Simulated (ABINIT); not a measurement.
# PtSe2 (P-3m1): G0W0 in ABINIT against the screening cutoff in the self-energy, part 2 of 2

Aim: move the screening cutoff in the self-energy of a G0W0 run on PtSe2 (P-3m1) over a wide range.

ABINIT 10.8.3; PBE and many-body steps on it, plane waves. Known limits of the many-body steps: not at the basis limit; exchange with frozen shells missing; no spin polarisation; d states lean on the start; no spin-orbit coupling; coarse k mesh.

So far. Step 5 (2.8 Ha): The gap on the mesh goes from 0.74 eV to 1.93 eV, a correction of +1.19 eV. Step 6 (4 Ha): Against the run before, the gap moves by +0.038 eV.

### Step 7. 6 Ha

Level of this step: G0W0 on PBE, plane waves, norm-conserving pseudopotentials (ABINIT).

The input, run.abi:

```
acell 3*1.0 Angstrom
rprim 
  3.717306547987 0.000000000003 0.000000000000
  -1.858653273996 3.219281904210 0.000000000000
  0.000000000000 0.000000000000 5.820074020000
ntypat 2
znucl 78 34
natom 3
typat 1 2 2
xred 
  0.000000000000 0.000000000000 0.000000000000
  0.666666666667 0.333333333333 0.774611840000
  0.333333333333 0.666666666667 0.225388160000
pp_dirpath "pseudos"
pseudos "Pt.upf, Se.upf"
ecut 39
ngkpt 3 3 2
nshiftk 1
shiftk 0 0 0
kptopt 1
chksymbreak 0
istwfk *1
occopt 1
irdwfk 1
optdriver 4
nband 345
gwcalctyp 0
ecutsigx 39
symsigma 1
nkptgw 3
kptgw 
  0.0000000000 0.0000000000 0.0000000000
  0.3333333333 0.3333333333 0.0000000000
  0.3333333333 0.0000000000 0.5000000000
bdgw 
  23 27
  24 27
  24 27
ecuteps 6
irdscr 1
ppmodel 1
indata_prefix "in"
outdata_prefix "out"
tmpdata_prefix "tmp"
```

The run is started by

```bash
$ OMP_NUM_THREADS=1 mpirun -n 8 abinit run.abi > log
```

The program printed:

```text
.Version 10.8.3 of ABINIT. v10.8.2 released Aug 2026.

 Symmetries : space group P-3 m 1 (#164); Bravais hP (primitive hexag.)
[... echo of the input left out ...]
== DATASET  1 ==================================================================
-   mpi_nproc: 8, omp_nthreads: 1 (-1 if OMP is not activated)

--- !DatasetInfo
iteration_state: {dtset: 1, }
dimensions: {natom: 3, nkpt: 6, mband: 345, nsppol: 1, nspinor: 1, nspden: 1, mpw: 5484, }
cutoff_energies: {ecut:  39.0, pawecutdg:  -1.0, }
[...]
Band     E0 <VxcDFT>   SigX SigC(E0)      Z dSigC/dE  Sig(E)    E-E0       E
[...]
26   7.110 -16.854 -14.041  -2.847   0.798  -0.254 -16.881  -0.027   7.083
       27   7.794 -16.632 -13.792  -2.946   0.795  -0.257 -16.716  -0.085   7.710

== END DATASET(S) ==============================================================
================================================================================

 -outvars: echo values of variables after computation  --------
           etotal      0.0000000000E+00
            nband         345
             nkpt           6
          spgroup         164
 [... the other variables as echoed above ...]

 Calculation completed.
```

Elapsed: 22 s, on 8 MPI ranks of Intel Xeon Platinum 8488C (Sapphire Rapids), shared host; peak memory 2 GiB; 3 min of CPU time.

Numbers from this step:

```yaml
g0w0_gap_on_the_points_computed: 1.999 eV
starting_gap_on_the_mesh: 0.7371 eV
k_of_the_valence_top: 0, 0, 0
k_of_the_conduction_bottom: 0.3333, 0.3333, 0
least_direct_g0w0_gap_on_the_computed_points: 2.757 eV
```

Against the run before, the gap moves by +0.035 eV.

### Step 8. 8 Ha

Edit run.abi of step 7 so:

```diff
@@ -38,3 +38,3 @@
   24 27
-ecuteps 6
+ecuteps 8
 irdscr 1
```

The program printed:

```text
.Version 10.8.3 of ABINIT. v10.8.2 released Aug 2026.

 Symmetries : space group P-3 m 1 (#164); Bravais hP (primitive hexag.)
[... echo of the input left out ...]
== DATASET  1 ==================================================================
-   mpi_nproc: 8, omp_nthreads: 1 (-1 if OMP is not activated)

--- !DatasetInfo
iteration_state: {dtset: 1, }
dimensions: {natom: 3, nkpt: 6, mband: 345, nsppol: 1, nspinor: 1, nspden: 1, mpw: 5484, }
cutoff_energies: {ecut:  39.0, pawecutdg:  -1.0, }
[...]
Band     E0 <VxcDFT>   SigX SigC(E0)      Z dSigC/dE  Sig(E)    E-E0       E
[...]
26   7.110 -16.854 -14.041  -2.861   0.796  -0.256 -16.892  -0.038   7.072
       27   7.794 -16.632 -13.792  -2.963   0.794  -0.259 -16.730  -0.099   7.695

== END DATASET(S) ==============================================================
================================================================================

 -outvars: echo values of variables after computation  --------
           etotal      0.0000000000E+00
            nband         345
             nkpt           6
          spgroup         164
 [... the other variables as echoed above ...]

 Calculation completed.
```

It took 53 s on 8 MPI ranks; peak memory 2.6 GiB; 7 min of CPU time.

This step gave:

```
G0W0 gap on the points computed              : 2.012 eV
starting gap on the mesh                     : 0.7371 eV
k of the valence top                         : 0, 0, 0
k of the conduction bottom                   : 0.3333, 0.3333, 0
least direct G0W0 gap on the computed points : 2.76 eV
```

Against the run before, the gap moves by +0.013 eV.

### Step 9. Side by side

Times are wall times on 8 MPI ranks of Intel Xeon Platinum 8488C (Sapphire Rapids), shared host, good to a factor of about two. A run's time includes the screening step that it read.

| run | mesh | bands | screening cutoff (eV) | DFT gap (eV) | gap on the mesh (eV) | direct (eV) | ε∞ used | time |
| --- | --- | --- | --- | --- | --- | --- | --- | --- |
| 0.8 Ha | 3×3×2 | 345 | 21.8 | 0.737 | 1.893 | 2.856 | 10.94 | 94 s |
| 1.6 Ha | 3×3×2 | 345 | 43.5 | 0.737 | 1.811 | 2.730 | 10.94 | 95 s |
| 2.8 Ha | 3×3×2 | 345 | 76.2 | 0.737 | 1.926 | 2.726 | 10.94 | 97 s |
| 4 Ha | 3×3×2 | 345 | 108.8 | 0.737 | 1.964 | 2.743 | 10.94 | 1.7 min |
| 6 Ha | 3×3×2 | 345 | 163.3 | 0.737 | 1.999 | 2.757 | 10.94 | 1.9 min |
| 8 Ha | 3×3×2 | 345 | 217.7 | 0.737 | 2.012 | 2.760 | 10.94 | 2.4 min |

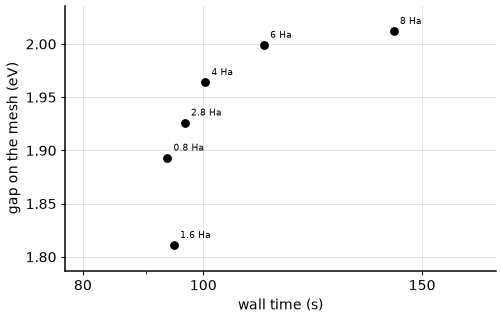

Result against wall time.

### Step 10. Outcome

```yaml
0p8_ha: 1.893 eV
1p6_ha: 1.811 eV
2p8_ha: 1.926 eV
4_ha: 1.964 eV
6_ha: 1.999 eV
8_ha: 2.012 eV
known_limits: not at the basis limit; exchange with frozen shells missing; no spin polarisation; d states lean on the start; no spin-orbit coupling; coarse k mesh
```

What this shows: The setting moved: screening cutoff in the self-energy. From 0.8 Ha to 8 Ha the gap moves by +0.12 eV, not steadily: it passes through 1.81 eV. The last step still moves it by +0.013 eV. Bands and screening cutoff are coupled, so a series along one setting does not show full convergence. Bands and cutoff are finite, so the gap is not at the basis limit. The miss can reach some tenths of an eV and take either sign; the mesh is an error of its own. In the G0W0 runs levels were corrected at 3 k points alone, so a gap called «on the mesh» is the least over those, and an edge elsewhere would be missed. The 3×3×2 mesh is coarse for this cell, which bears on the long-range parts of exchange and screening. The norm-conserving file of at least one element keeps a d shell over frozen s and p shells of the same row. Exchange with those shells is missing from the self-energy, an error of 0.3 to 0.9 eV in cases checked, whose sign depends on which edge lies on those atoms. The runs have no spin polarisation. For a closed low-spin shell that is the natural state; where a d or f shell is open it is a constraint, and the gap is then not the crystal's own. With d states at the gap, one-shot GW leans hard on its start. The many-body steps are scalar-relativistic: spin-orbit coupling is not in them.

[Paths, hosts, dates, memory and timing lines, banners, echoed tables and standing remarks are left out of the program output.]

[Logs are printed without paths, hosts, clocks, repeated set-up lines and the standing remarks that a program may print on its own settings, such as how far it seeks lower states.]

[Runs of the session that timed out or met a known fault of the program may be left out.]

[Hosts, paths, dates, database ids (printed as entryN), source tags and the programs' standing remarks are cut or masked in the printed files.]

[G0W0 gaps are taken among the corrected bands and points alone; a level outside them can change the order at an edge.]

[Where the unnamed code stands beside ABINIT at settings called matched, ABINIT's density can come from a denser mesh and the files from another edition; pairs whose starting gaps differed by over 0.03 eV were left out, so agreement reads better than it is.]
